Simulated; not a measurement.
## Single-point calculation of Ta$_{26}$SiN$_{27}$ (charge −1) (part 1 of 3)

The run: single-point calculation of Ta$_{26}$SiN$_{27}$ (defect cell, 54 atoms in the cell, total charge −1). Method and program: DFT PBE, scalar-relativistic, plane waves, PAW, spin-polarised.

The structure derives from an entry of the Crystallography Open Database.

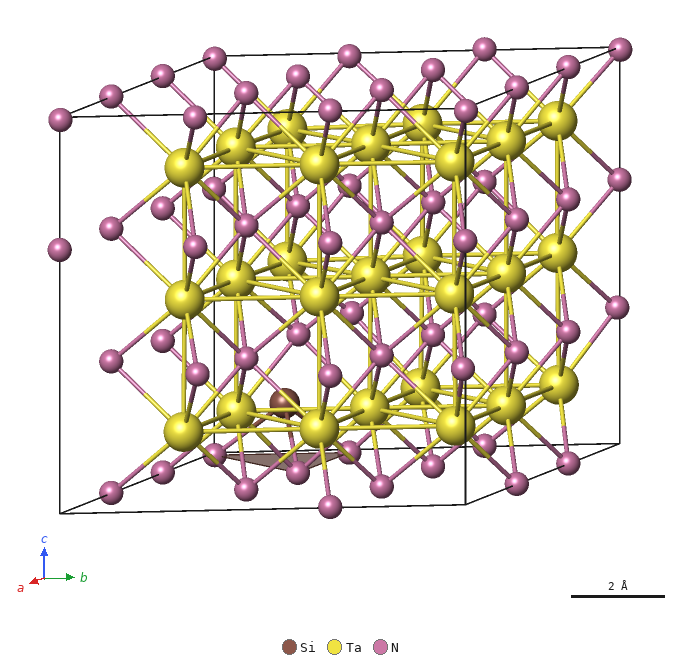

Fig. 1: The input geometry (polyhedral view of the cell of the calculation, seen slightly off an axis; polyhedra are completed across the faces of the cell). An atom can appear more than once, as a periodic image.

## Results in brief

| quantity | value |
| --- | --- |
| outcome | converged |
| electrons treated | 478 |
| free energy | −269280.0942 eV |
| Fermi energy | 20.230 eV |
| gap on the k-point mesh | none (metallic) |
| net moment of the cell | 0.00 μB |
| integrated absolute moment | 0.00 μB |
| largest force (length of the vector) | 0.176 eV/Å |
| hardware | 8 threads of Arm Neoverse V1, 24 GiB of memory available, shared host |
| wall time | 4.9 min (CPU time 38 min) |
| peak memory | 7.2 GiB |

## Notes

The program warns: some starting moments were not kept. The cell is charged and computed with a neutralising background, so its energy and pressure depend on the cell and aren't those of a real crystal. Spin–orbit coupling is left out, which matters for Ta.

## Input
```yaml
crystal:
  lattice:
    - [8.814, 0.0, 0.0]
    - [-4.407, 7.633148, 0.0]
    - [0.0, 0.0, 8.649]
  atoms:
    - { symbol: Si, position: [0.1086796893, 0.2150564848, 0.1362933792], spin: 0.2 }
    - { symbol: Ta, position: [0.111319341, 0.2226335783, 0.4944027261] }
    - { symbol: Ta, position: [0.1113239519, 0.222656158, 0.8280956321] }
    - { symbol: Ta, position: [0.1107898523, 0.5508383289, 0.1678208442] }
    - { symbol: Ta, position: [0.1101163443, 0.5555069984, 0.5005239117] }
    - { symbol: Ta, position: [0.1107520487, 0.555534862, 0.8335237696] }
    - { symbol: Ta, position: [0.1112851201, 0.8921670665, 0.1678233319] }
    - { symbol: Ta, position: [0.1100725419, 0.8880353046, 0.5003938529] }
    - { symbol: Ta, position: [0.1108321845, 0.8884958878, 0.8334698186] }
    - { symbol: Ta, position: [0.4399564398, 0.2219185423, 0.1677970283] }
    - { symbol: Ta, position: [0.4454046693, 0.223267617, 0.5004409542] }
    - { symbol: Ta, position: [0.4448630078, 0.2225094195, 0.8335092137] }
    - { symbol: Ta, position: [0.4404511865, 0.5510657387, 0.1678474543] }
    - { symbol: Ta, position: [0.4455087137, 0.5554882214, 0.500514607] }
    - { symbol: Ta, position: [0.4449007823, 0.5555169478, 0.8335237221] }
    - { symbol: Ta, position: [0.4444381841, 0.888685602, 0.1671620797] }
    - { symbol: Ta, position: [0.4445277311, 0.8889388507, 0.5003946705] }
    - { symbol: Ta, position: [0.4444896203, 0.8888389115, 0.8340423815] }
    - { symbol: Ta, position: [0.7823872748, 0.2220118544, 0.1677821926] }
    - { symbol: Ta, position: [0.7779564913, 0.2232631538, 0.5004614563] }
    - { symbol: Ta, position: [0.7777686036, 0.2225255614, 0.8335126458] }
    - { symbol: Ta, position: [0.7776763739, 0.5550873558, 0.1674871214] }
    - { symbol: Ta, position: [0.7778190389, 0.5554708013, 0.500720228] }
    - { symbol: Ta, position: [0.7778047586, 0.5554794861, 0.8342174868] }
    - { symbol: Ta, position: [0.7810775873, 0.8920873759, 0.1678339131] }
    - { symbol: Ta, position: [0.7780814352, 0.8880128082, 0.5004048395] }
    - { symbol: Ta, position: [0.7778084074, 0.8884817569, 0.8334738234] }
    - { symbol: "N", position: [0.0008517616, 0.0015305456, -0.0064858232], spin: 0.2 }
    - { symbol: "N", position: [-0.003781549, -0.0076813235, 0.3424371733], spin: 0.2 }
    - { symbol: "N", position: [-0.0002444371, -0.0006339812, 0.6654967526] }
    - { symbol: "N", position: [0.0001323277, 0.3331740339, -0.0077104254], spin: 0.2 }
    - { symbol: "N", position: [-0.0043032591, 0.3378382881, 0.3434194585], spin: 0.2 }
    - { symbol: "N", position: [-0.0003350901, 0.3336476393, 0.6655218747] }
    - { symbol: "N", position: [0.0004826429, 0.6667840838, 0.0019995957] }
    - { symbol: "N", position: [0.0001700177, 0.6666295388, 0.3327448415] }
    - { symbol: "N", position: [2.37471e-05, 0.6666210843, 0.667749241] }
    - { symbol: "N", position: [0.3331258872, -0.0001470599, 0.0011813978] }
    - { symbol: "N", position: [0.3331852265, -0.0002039228, 0.3330617354] }
    - { symbol: "N", position: [0.3333939381, -0.0001884713, 0.6675379259] }
    - { symbol: "N", position: [0.3328257161, 0.3329820643, -0.0074013172], spin: 0.2 }
    - { symbol: "N", position: [0.3420673167, 0.3377474388, 0.3432412105], spin: 0.2 }
    - { symbol: "N", position: [0.3340826956, 0.3336287244, 0.6655236085] }
    - { symbol: "N", position: [0.3331305676, 0.6660250513, 0.0012911803] }
    - { symbol: "N", position: [0.3332448758, 0.6662477522, 0.3330707968] }
    - { symbol: "N", position: [0.3335500746, 0.6669244892, 0.667546929] }
    - { symbol: "N", position: [0.666949887, -0.0001550564, 0.0011940487] }
    - { symbol: "N", position: [0.6668299772, -0.0002159126, 0.3330628955] }
    - { symbol: "N", position: [0.6665312928, -0.0002214942, 0.6675380598] }
    - { symbol: "N", position: [0.6663092492, 0.3324898222, 0.0020931771] }
    - { symbol: "N", position: [0.6664876573, 0.3328082979, 0.3326200023] }
    - { symbol: "N", position: [0.6666744445, 0.3332217666, 0.6677604788] }
    - { symbol: "N", position: [0.6664782132, 0.6667462363, 0.0019891638] }
    - { symbol: "N", position: [0.6666610101, 0.6666044726, 0.3327745082] }
    - { symbol: "N", position: [0.6667428431, 0.6666077354, 0.6677474604] }
magnetization:
  spin_polarized: true
total_charge: -1
basis:
  ecutwfc: 420
  fft_grid_basis: typed
kpoints:
  mp_grid: { grid: [3, 3, 2] }
hamiltonian:
  xc: pbe
  pseudopotentials: { kind: paw }
scf:
  occupations: { method: gaussian, width: 0.05 }
output:
  forces: true
  stress: false
  eigenvalues: true
  bader: true
  write_density: true
  volumetric_format: npy
  populations: true
```

Run as:
```bash
dft run input.yaml --threads 8 --pin off --max-ram 16384MiB --backend cpu --events-out ev --progress --plain --runs-dir out
```

## The program's output
```
Engine: dft, aarch64-unknown-linux-gnu
Pseudopotentials: kind: paw
Pseudopotential: Si, paw, valence charge 4, recommended cutoff 420 eV (normal), Si.paw
Pseudopotential: Ta, paw, valence charge 13, recommended cutoff 420 eV (normal), Ta.paw
Pseudopotential: N, paw, valence charge 5, recommended cutoff 420 eV (normal), N.paw
Functional definition: PBE
  parameter kappa = 0.804
  parameter beta = 0.06672455060314922
  exchange = pbe_x(kappa = kappa, mu = beta*pi^2/3)
  correlation = pbe_c(beta = beta)
Crystal: 54 atoms, lattice volume = 581.892 Å³
Basis set: ecut = 420 eV, 11435 PW (Γ), exchange–correlation on 120×120×120 points (8 copies of the dense FFT grid, shifted against one another)
Bands: 294, of which v1, the nominal top of the filled ones, is band 239 counted from 1 (238 counted from 0)
Symmetry: 1 space group operations
Space group: P1 (ITA 1), of the structure as read, at distance tolerance 8.3e-5 Å
Magnetic group: BNS 1.1 (UNI 1), of the structure as read, at distance tolerance 8.3e-5 Å
k-points: 10 of 18 (time reversal used)
Non-local potential: Si, projectors of the file, l = 0: 2, l = 1: 2, l = 2: 2
Non-local potential: Ta, projectors of the file, l = 0: 3, l = 1: 2, l = 2: 2, l = 3: 1
Non-local potential: N, projectors of the file, l = 0: 2, l = 1: 2, l = 2: 1
PAW form: soft (Blöchl's): semilocal exchange-correlation on the pseudo side does not see the compensation charge
PAW one-centre angular grid: Si, 110 points (default); XC on 64 Gauss nodes
PAW one-centre angular grid: Ta, 590 points (default); XC on 64 Gauss nodes
PAW one-centre angular grid: N, 110 points (default); XC on 64 Gauss nodes
Initial density: superposition of atomic densities (chi_scale 0.1, normalization cell, long waves kept (reshape's long-wave potential 0.11 eV rms))
Starting moments: Σ|m| = 1.4 μB on 7 of 54 sites
Initial wavefunctions: pseudopotential atomic-orbital guess
Functional: x = pbe(κ = 0.804, μ = 0.2195149727645171), c = pbe(β = 0.06672455060314922)
SCF iter   1: F=—  HF=-269262.016098 eV  |F-HF|=—  |Δ(HF+E_count)|=         —  Δρ=2.82e-2 (↑2.82e-2 ↓2.58e-2)  dr2=2.50e1  dr2_m=1.08e-1  M=0.013 μB ∫|m|=0.228 μB  β_m=0.30  ethr=3.10e-3  ⟨swp⟩=6.0  Hψ=21775  notcnv=0  defer=268
Mixer restart at iter 1: flushing history
preconditioner: auto → Resta (q_TF=auto, 2.640 Å⁻¹)  ε∞=7.6  [insulator: Δε(μ)=0.058 eV  Ē_g=9.838 eV  σ=0.050 eV  W_gap=0.59  n_scr=198 (ndim 8)  ℏωp=25.3 eV  f_vac=0.000  D(μ)=2.58/eV (n_scr^D=8)  ε∞_Penn≈7.6]
spin=Collinear: Resta preconditioning applied to the charge; magnetization (m = ρ↑ − ρ↓) channel mixes plain (no charge-response kernel on spin).
SCF iter   2: F=—  HF=-269265.550264 eV  |F-HF|=—  |Δ(HF+E_count)|=    3.53e0  Δρ=1.91e-2 (↑1.91e-2 ↓1.88e-2)  dr2=7.25e0  dr2_m=5.78e-2  M=0.010 μB ∫|m|=0.175 μB  β_m=0.52  ethr=3.10e-3  ⟨swp⟩=2.0  Hψ=6920  notcnv=0  defer=761
SCF iter   3: F=—  HF=-269278.045765 eV  |F-HF|=—  |Δ(HF+E_count)|=    1.25e1  Δρ=8.31e-3 (↑7.64e-3 ↓8.31e-3)  dr2=1.08e0  dr2_m=6.38e-3  M=0.001 μB ∫|m|=0.077 μB  β_m=0.71  ethr=1.52e-3  ⟨swp⟩=3.0  Hψ=8226  notcnv=0  defer=936
SCF iter   4: F=—  HF=-269280.057318 eV  |F-HF|=—  |Δ(HF+E_count)|=    2.01e0  Δρ=2.57e-3 (↑2.57e-3 ↓2.43e-3)  dr2=1.29e-1  dr2_m=6.96e-5  M=-0.001 μB ∫|m|=0.020 μB  β_m=0.72  ethr=2.26e-4  ⟨swp⟩=3.0  Hψ=9501  notcnv=0  defer=940
SCF iter   5: F=—  HF=-269280.089986 eV  |F-HF|=—  |Δ(HF+E_count)|=   3.27e-2  Δρ=7.91e-4 (↑7.91e-4 ↓7.71e-4)  dr2=1.20e-2  dr2_m=1.47e-5  M=-0.000 μB ∫|m|=0.010 μB  β_m=0.79  ethr=2.71e-5  ⟨swp⟩=2.0  Hψ=8810  notcnv=0  defer=940
SCF iter   6: F=—  HF=-269280.093174 eV  |F-HF|=—  |Δ(HF+E_count)|=   3.19e-3  Δρ=2.37e-4 (↑2.37e-4 ↓2.28e-4)  dr2=1.71e-3  dr2_m=5.79e-7  M=-0.000 μB ∫|m|=0.003 μB  β_m=0.88  ethr=2.51e-6  ⟨swp⟩=2.0  Hψ=8379  notcnv=0  defer=940
SCF iter   7: F=—  HF=-269280.094200 eV  |F-HF|=—  |Δ(HF+E_count)|=   1.03e-3  Δρ=1.13e-4 (↑1.13e-4 ↓1.13e-4)  dr2=3.45e-4  dr2_m=3.44e-8  M=-0.000 μB ∫|m|=0.001 μB  β_m=0.83  ethr=3.58e-7  ⟨swp⟩=2.0  Hψ=8458  notcnv=0  defer=940
SCF iter   8: F=—  HF=-269280.094216 eV  |F-HF|=—  |Δ(HF+E_count)|=   1.67e-5  Δρ=2.67e-5 (↑2.62e-5 ↓2.67e-5)  dr2=1.67e-5  dr2_m=3.04e-9  M=0.000 μB ∫|m|=0.000 μB  β_m=0.91  ethr=7.21e-8  ⟨swp⟩=2.0  Hψ=8582  notcnv=0  defer=940
SCF iter   9: F=—  HF=-269280.094165 eV  |F-HF|=—  |Δ(HF+E_count)|=   5.11e-5  Δρ=1.39e-5 (↑1.39e-5 ↓1.38e-5)  dr2=6.99e-6  dr2_m=1.50e-10  M=0.000 μB ∫|m|=0.000 μB  β_m=0.80  ethr=3.49e-9  ⟨swp⟩=2.0  Hψ=8574  notcnv=0  defer=940
SCF iter  10: F=—  HF=-269280.094165 eV  |F-HF|=—  |Δ(HF+E_count)|=   3.96e-7  Δρ=2.36e-6 (↑2.36e-6 ↓2.29e-6)  dr2=1.20e-7  dr2_m=6.21e-11  M=0.000 μB ∫|m|=0.000 μB  β_m=0.88  ethr=1.46e-9  ⟨swp⟩=2.0  Hψ=8439  notcnv=0  defer=940
SCF iter  11: F=—  HF=-269280.094165 eV  |F-HF|=—  |Δ(HF+E_count)|=   1.47e-7  Δρ=7.88e-7 (↑7.88e-7 ↓7.87e-7)  dr2=1.65e-8  dr2_m=1.62e-11  M=0.000 μB ∫|m|=0.000 μB  β_m=0.89  ethr=2.52e-11  ⟨swp⟩=2.0  Hψ=8582  notcnv=0  defer=940
SCF iter  12: F=-269280.094165 eV  HF=-269280.094165 eV  |F-HF|=3.26e-9  |Δ(HF+E_count)|=  9.31e-10  Δρ=3.62e-7 (↑3.58e-7 ↓3.62e-7)  dr2=4.13e-9  dr2_m=2.83e-12  M=0.000 μB ∫|m|=0.000 μB  ethr=3.44e-12  ⟨swp⟩=12.2  Hψ=26158  notcnv=0
SCF 1 converged in 12 iterations: F = -269280.094165 eV  dr2 = 4.13e-9
  greatest PAW one-centre occupation: 0.999 electrons in one spin orbital (limit 2), on the Ta atom at site 2 (counted from 0), in its partial waves of l = 0
```

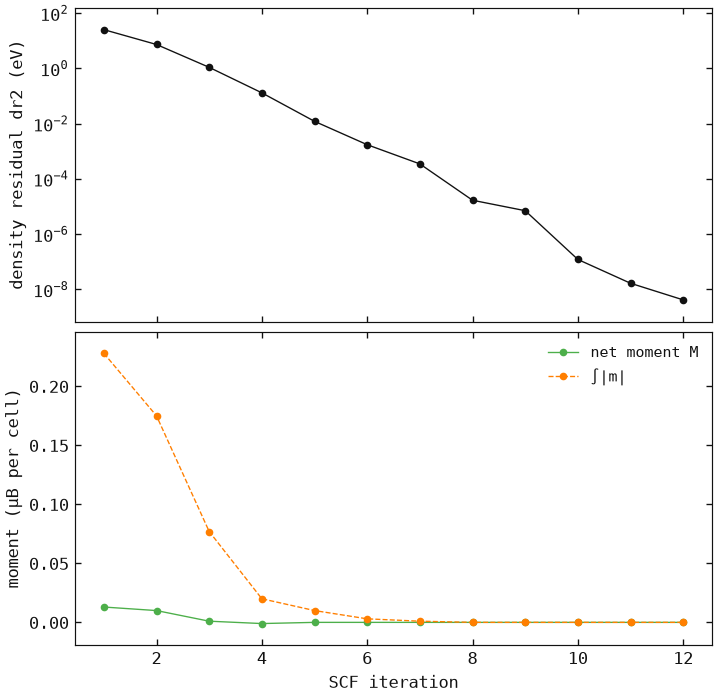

Fig. 2: Convergence of the self-consistent field: density residual dr2 and magnetic moment against the SCF iteration. The residual falls at every step. The net moment stays at 0.0 μB per cell, and ∫|m| falls to zero.

```
WARN: the starting moments were not kept: the SCF closed with an absolute magnetisation of 4.7e-6 μB, where they sum to 1.4 μB in size (7 sites). That is at most 0.1 of that sum. Measured as dr2_m measures the in/out step, that magnetisation stands 7.3e-13 eV from none, at or under the dr2_threshold of 1.0e-7 eV: it is no larger than a step whose dr2_m would equal this threshold. The system may hold no moment; this SCF shows only that its start led to no more than that. To try another start: raise the starting moments (crystal.atoms[].spin, magnetization.per_species, magnetization.initial_magnetization, or on a non-collinear deck that types none of these the spinor_matrix: blocks that start its atoms; where the total moment is fixed, keep their sum and leave initial_magnetization as it is; typed ones take the place of any that the run laid by itself, positive ones on a crystal's lanthanoids without a Hubbard term where scf.initial_density.shell_occupations: [] is typed) or, if the notice of its spin-set hold's release reads "site moments contracting" or "site moments show no strong build", lengthen the hold (scf.mixing.spin_hold: { on: { confirm: 4 } }). Each may lead to a state that holds a moment. A second SCF, from the converged charge density, with the starting moments and any scf.initial_density.shell_occupations laid on it anew, would have followed, and was not run: the deck does not ask for one (magnetization.retry_lost_moments is false, the default). To let it run, set magnetization.retry_lost_moments: true and run the deck again, where that key's refused combinations let it; where memory then withholds it, that run's warning says so.
SCF converged after 12 iterations
Magnetization: 0.0000 μB (239.0000 up, 239.0000 down)
Absolute magnetization: 0.0000 μB (∫|ρ↑−ρ↓|, with the PAW one-centre terms)
Spin contamination: 0.0000 ħ² per cell (⟨S²⟩ above its minimum at these occupations)
Per-site moments (μB) at R_I (Å): [(5.311625351333992e-8, 0.8435148271364076), (5.1303414560502274e-8, 0.9046537722727355), (4.987471479276312e-8, 0.9098884373470527), (-4.90238184069232e-8, 0.9156587777086316), (2.9132650176828922e-8, 0.8856102183760441), (2.3341341659158158e-8, 0.9005810836278716), (3.652682422086538e-8, 0.9142496376673683), (3.013891426573133e-8, 0.8886162129968282), (2.95020089566152e-8, 0.9050691599617315), (3.394900639100347e-8, 0.9148985726411163), (3.372041125721158e-8, 0.886185983174001), (2.961971183865192e-8, 0.9016747490143706), (-4.8008516983784055e-8, 0.9154255543237648), (2.6044458632657467e-8, 0.8861545377374375), (2.291185558088704e-8, 0.9017035044307644), (7.953107424067176e-8, 0.9168066926962489), (-2.400928665578358e-8, 0.9188154124322157), (-2.5549158748182022e-8, 0.9171027728195821), (2.0469045563984762e-8, 0.9151985026888745), (2.8911574812047996e-8, 0.885653658215513), (2.947916597736217e-8, 0.9006129102265387), (8.841629885808506e-8, 0.914839701380615), (-2.5500117173362926e-8, 0.9190325235300014), (-2.6039965673900024e-8, 0.9177057310152467), (2.1235710272509083e-8, 0.9143321920684613), (3.1340829555887835e-8, 0.8886383702477406), (2.364979300328158e-8, 0.9051292179544018), (-2.4911157992442666e-7, 0.8435148271364076), (-2.7283790052931243e-7, 0.8886162129968282), (1.1196164462684756e-9, 0.9114973292002981), (-2.276656795556555e-7, 0.8795539461847063), (-2.5388785947700583e-7, 0.8856102183760441), (2.0827206284886373e-9, 0.9098884373470527), (-9.031983435359117e-9, 0.916925096072558), (-8.897210840767543e-9, 0.9156440443059727), (-5.9178501111976314e-9, 0.9151991118717342), (-9.864049991061532e-9, 0.917272738957599), (-7.770431681027747e-9, 0.9142496376673683), (-8.044609657346367e-9, 0.9173578499963838), (-2.2974771135099728e-7, 0.8725682701610687), (-2.5472866003404783e-7, 0.8861545377374375), (2.2709899732387354e-9, 0.9101474567367618), (1.9487778678634004e-8, 0.9174551308744407), (2.0075597291167395e-8, 0.9154255543237648), (-5.350164491000397e-9, 0.9171027728195821), (-3.1007557716966756e-9, 0.9173207468172999), (-3.5254520526880333e-10, 0.9143321920684613), (-6.845558598094757e-9, 0.9173958820384404), (-1.2737993108082169e-8, 0.9162066893453963), (-1.2540661448737923e-8, 0.914839701380615), (-8.754823092799111e-9, 0.9150895576196626), (-4.825577097394771e-9, 0.9170711387634222), (-6.561168628901083e-9, 0.9158055816645452), (-5.162095637885649e-9, 0.9152309541560337)]
Free energy (F): -269280.094165 eV
Harris-Foulkes:  -269280.094165 eV  (|F-HF|=3.26e-9)
Internal energy: -269280.090722 eV  (E = F + TS)
E sigma→0 (E₀):  -269280.092444 eV
Entropy (-TS):   -0.003443 eV (-0.064 meV/atom)
Fermi energy:    20.230065 eV
--- Per-component energies (eV) ---
  E_band       = -1391.586662
  E_kinetic    = 13192.058400
  E_local      = -16641.032453  (includes V_loc(G=0)·N_el)
  E_nonlocal   = 1629.021709
  E_hartree    = 5695.138346
  E_xc         = -7410.576468
  E_vxc        = -7486.632129  (∫ρ·V_xc dr)
  E_paw        = -222273.345807  (= ΣΔE_a)
  E_vpaw       = -3475.283721  (= ΣTr[D̂ρ^β])
  E_aug_tail   = 0.005456  (compensation charges beyond the density's cutoff)
  E_ewald      = -43471.359904
  E_smearing   = -0.003443  (= −TS)
  E_closure    = 0.000000  (closes the sum)
  E_deformation_potential = -27.531965  (in the stress; not in F)
  Σ components = -269280.094165   (vs F -269280.094165, Δ=0.00e0)
```
